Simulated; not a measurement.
# MgI2 (model structure): convergence and level of theory in optics, part 2 of 2

How far do the settings move the optical read-outs of MgI2 (model structure)? The structure is a model built here, which may or may not match a known phase.

DFT, PBE, plane-wave PAW, default files, scalar-relativistic, independent-particle optical response without local fields.

So far. Step 5 (Hybrid HSE06): Against “PBE on a coarse mesh, 6×6×1”: The static polarisability goes from 2.03 to 1.62 Å and the least direct gap goes from 3.99 to 5.01 eV, at 77 times that run's time. Step 6 (Sum at the mesh points, 13×13×1): The static polarisability stays at 2.12 Å and the least direct gap stays at 3.99 eV, in 45 % of the base run's time.

In doubt: masses and optical values from hybrid runs of this build are listed as unsure, which bears on optical spectra.

## 7. Settings drawn wide

A setting or two is moved away from the usual value to see whether the spectrum cares.

The input, input.yaml:

```yaml
crystal:
  lattice:
    - [4.2008339643, 0.0, 0.0]
    - [2.1004169821, 3.6380289301, 0.0]
    - [0.0, 0.0, 18.35]
  atoms:
    - { symbol: I, position: [0.6666666667, 0.6666666667, 0.4086909954] }
    - { symbol: I, position: [0.3333333333, 0.3333333333, 0.5913090046] }
    - { symbol: Mg, position: [0.0, 0.0, 0.5] }
kpoints:
  mp_grid: { grid: [7, 7, 1] }
scf:
  occupations: { method: fermi_dirac, width: 0.1 }
hamiltonian:
  xc: pbe
  pseudopotentials: { kind: paw }
output:
  optics:
    e_range: [0, 20]
    de: 0.05
    sigma: 0.1
    nscf_kmesh: { grid: [15, 15, 1] }
    bands: { spectra_wanted_up_to: 20 }
```

On the command line:

```bash
dft run input.yaml --threads 4 --pin off --max-ram 8192MiB --backend cpu --events-out ev --progress --plain --runs-dir out
```

Numbers of over 12 decimals in the logs are rounded to 6 here.

Output:

```text
[...]
Crystal: 3 atoms, lattice volume = 280.439 Å³
Basis set: ecut = 420 eV, 5407 PW (Γ)
Bands: 27, of which v1, the nominal top of the filled ones, is band 22 counted from 1 (21 counted from 0)
[...]
k-points: 8 of 49
[...]
SCF 1 converged in 11 iterations: F = -16952.815398 eV  dr2 = 3.95e-13
[...]
SCF converged after 11 iterations
Free energy (F): -16952.815398 eV
[...]
Fermi energy:    -0.478975 eV
[...]
(head of the table of spectra)
# eps_inf(xx yy zz) = 2.450505 2.450505 2.269795
# eps_inf_bands = all
# eps_inf_summed_bands(xx yy zz) = 2.440612 2.440612 2.259829
# eps_inf_completed(xx yy zz) = 2.450505 2.450505 2.269795
# k_sum = mesh_cells
# eps2_relative_error = 0.0007
# eps_inf_relative_error = 0.0040
# f_sum_n_eff(xx yy zz) = 31.443841 31.443841 31.368807 of n_electrons = 44.000000
# f_sum_n_eff_momentum_only(xx yy zz) = 15.846417 15.846417 15.809301
# n_bands = 129
# n_bands_set_by = photon_energy
# valid_up_to_ev = 31.378455
# evaluated_top_ev = 108.300000
# all_electron_strengths = true
# band_completion = completed
# lanczos_steps = 4
# wanted_up_to_ev = 20.000000
# change_inside_cells = 0.0001 (estimated)
```

Run time: 16 s. Hardware: 4 threads of AMD EPYC 9R45, shared host; peak memory 1.7 GiB; 57 s of CPU time.

This step gave:

| Item | Value |
| --- | --- |
| bands summed | 129 |
| spectra valid up to | 31.38 eV |
| program's estimate of the k-sum error in Im epsilon | 0.07 % |
| electrons in the f-sum | 31.44 |

The absorbance of the free sheet has structure finer than the step of the table below, so its rows give means over 1 eV, whole bins alone (the curve runs from 0 to 20 eV). Peaks (eV: height): base run 5.2: 16.4, 5.9: 19.3, 7.3: 21.7, 8.0: 17.7; settings drawn wide 5.2: 16.4, 5.9: 19.3, 7.3: 21.7, 8.0: 17.7.

The runs together. Absorbance of the free sheet against photon energy; means over each step:

| photon energy (eV) | base run (%) | settings drawn wide (%) |
| --- | --- | --- |
| 3 | 0 | 0 |
| 4 | 1.41 | 1.41 |
| 5 | 10.2 | 10.2 |
| 6 | 14.6 | 14.6 |
| 7 | 17.7 | 17.7 |
| 8 | 14.7 | 14.7 |
| 9 | 7.70 | 7.70 |
| 10 | 6.73 | 6.73 |
| 11 | 5.58 | 5.58 |
| 12 | 3.54 | 3.54 |
| 13 | 3.29 | 3.29 |
| 14 | 2.49 | 2.49 |
| 15 | 2.91 | 2.91 |
| 16 | 2.23 | 2.23 |
| 17 | 2.22 | 2.22 |
| 18 | 1.94 | 1.94 |
| 19 | 1.59 | 1.59 |

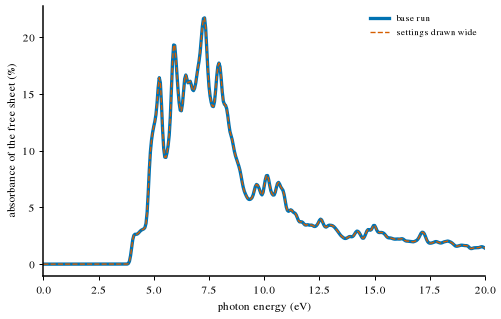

Absorbance of the free sheet against photon energy.

The static polarisability stays at 2.12 Å, the least direct gap stays at 3.99 eV, the onset stays at 3.99 eV and the strongest peak stays at 7.28 eV, at about the same cost.

## 8. One more variant

In this try the input is made faulty on purpose, to show what that does.

input.yaml, as its differences from that of step 7:

```diff
@@ -12,3 +12,4 @@
 scf:
-  occupations: { method: fermi_dirac, width: 0.1 }
+  occupations: { method: fixed }
+  max_iter: 60
 hamiltonian:
@@ -23 +24,2 @@
     bands: { spectra_wanted_up_to: 20 }
+    scheme: voigt
```

Output:

```text
Error: YAML parse error: error: line 25 column 5: unknown variant `voigt`, expected one of fermi_dirac, gaussian, methfessel_paxton
  --> <input>:25:5
   |
23 |     nscf_kmesh: { grid: [15, 15, 1] }
24 |     bands: { spectra_wanted_up_to: 20 }
25 |     scheme: voigt
   |     ^ unknown variant `voigt`, expected one of fermi_dirac, gaussian, methfessel_paxton
```

Wall time 0.02 s (4 threads); peak memory 0.031 GiB.

The run ended with an error.

The program's message: “Error: YAML parse error: error: line 25 column 5: unknown variant `voigt`, expected one of fermi_dirac, gaussian, methfessel_paxton”

The change that led to it: output.optics.scheme = "voigt".

The cure is to go back to the base run's input.

## 9. Cost and result

Missteps, static runs and runs along another axis are left out of this table.

Times are for 4 threads of AMD EPYC 9R45, shared host. The runs compared:

| no. | run | static polarisability along x (Å) | least direct gap on the mesh (eV) | time | memory (GiB) |
| --- | --- | --- | --- | --- | --- |
| 1 | spectrum | 2.118 | 3.995 | 13 s | 1.4 |
| 2 | PBE on a coarse mesh, 6×6×1 (k not converged) | 2.035 | 3.991 | 1.3 s | 0.55 |
| 3 | hybrid HSE06 (k not converged) | 1.620 | 5.013 | 1.7 min | 2.0 |
| 4 | sum at the mesh points, 13×13×1 (k not converged) | 2.118 | 3.995 | 5.7 s | 0.90 |
| 5 | settings drawn wide | 2.118 | 3.995 | 16 s | 1.7 |

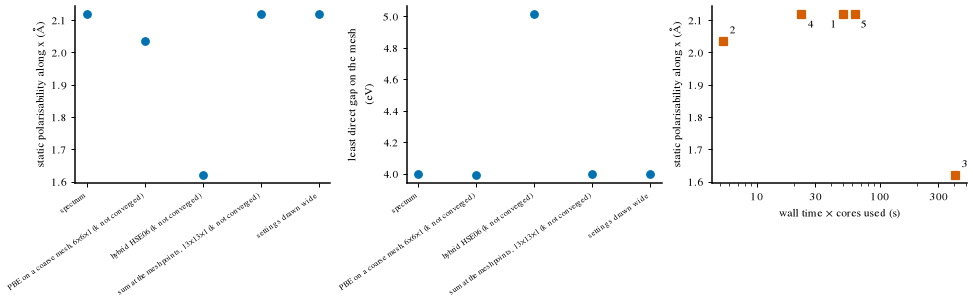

The series as plots; the last panel sets the first result against cost, with the runs numbered as in the table.

## 10. What came out

| Item | Value |
| --- | --- |
| static polarisability along x | 2.12 Å |
| onset (0.5 % absorbance, or the direct gap if higher) | 3.99 eV |
| strongest absorbance peak | 7.28 eV |
| peak absorbance | 21.8 % |

The static polarisability, missteps apart, moves most in “hybrid HSE06, against PBE on a coarse mesh, 6×6×1” (-20 %) and “PBE on a coarse mesh, 6×6×1” (-4 %). It changes by under 1 % in “settings drawn wide” and “sum at the mesh points, 13×13×1”. Lines 0.1 eV wide carry a tail of absorption under the direct gap, past the threshold already at 3.93 eV. Across the runs of step 9 the static polarisability along x runs from 1.62 Å (hybrid HSE06 (k not converged)) to 2.12 Å (spectrum), while the wall time spans a factor of 77. Excitons and phonon-assisted transitions are missing, and so are local fields; PBE gaps are as a rule too small, which pulls the onset down and the polarisability up. In the base run ε includes the program's bounded estimate of what the bands above those summed add. Spin-orbit coupling is left out although heavy atoms are present. In the base run the cell is 18.4 Å high, and the in-plane polarisability is (ε − 1) times that height over 4π; a run in another cell uses its own height.

[Logs are printed without paths, hosts, clocks, repeated set-up lines and the standing remarks that a program may print on its own settings, such as how far it seeks lower states.]

[Hosts, paths, dates, database ids (printed as entryN), source tags and the programs' standing remarks are cut or masked in the printed files.]
